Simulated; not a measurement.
# Density of states of MgTe by PBE and LDA

MgTe, hexagonal, space group P6₃mc (No. 186), a = 4.520 Å and c = 7.330 Å. The same cell was run with PBE and LDA. Each set counts from its own valence-band top. Curves are smoothed (Gaussian, σ = 0.1 eV).

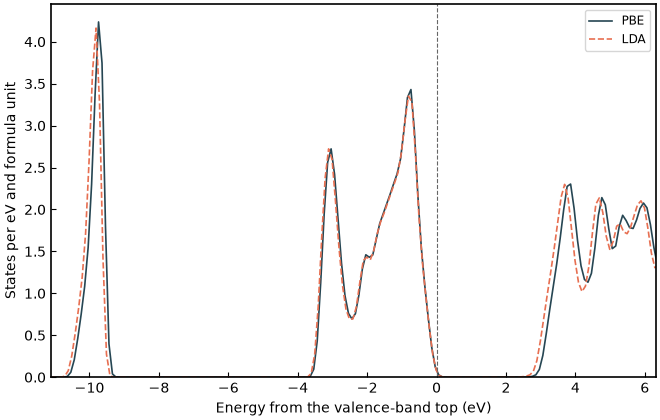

Means are taken over the group of filled bands that holds most of a shell.

```
level  gap (eV)  mean energy of filled Te 5s (eV)  mean energy of filled Te 5p (eV)
  PBE      2.56                             −9.81                             −1.59
  LDA      2.32                             −9.90                             −1.61
```

The gap is 0.24 eV wider with PBE. Counted from the valence-band top, the filled Te 5s states lie at −9.81 eV on average with PBE and at −9.90 eV with LDA.

Spin–orbit coupling is left out; with Te it would split and shift some states.

Unless a measurement is named, the values are calculated.

Measured cost of the runs behind these results (SCF, bands and DOS, MgTe, 4 atoms, k-mesh 6×6×4, cutoff 420 eV, dense mesh 12×12×6), all on 2 threads of Arm Neoverse V2, shared host:

| level | wall time |
| --- | --- |
| PBE | 31 s |
| LDA | 30 s |
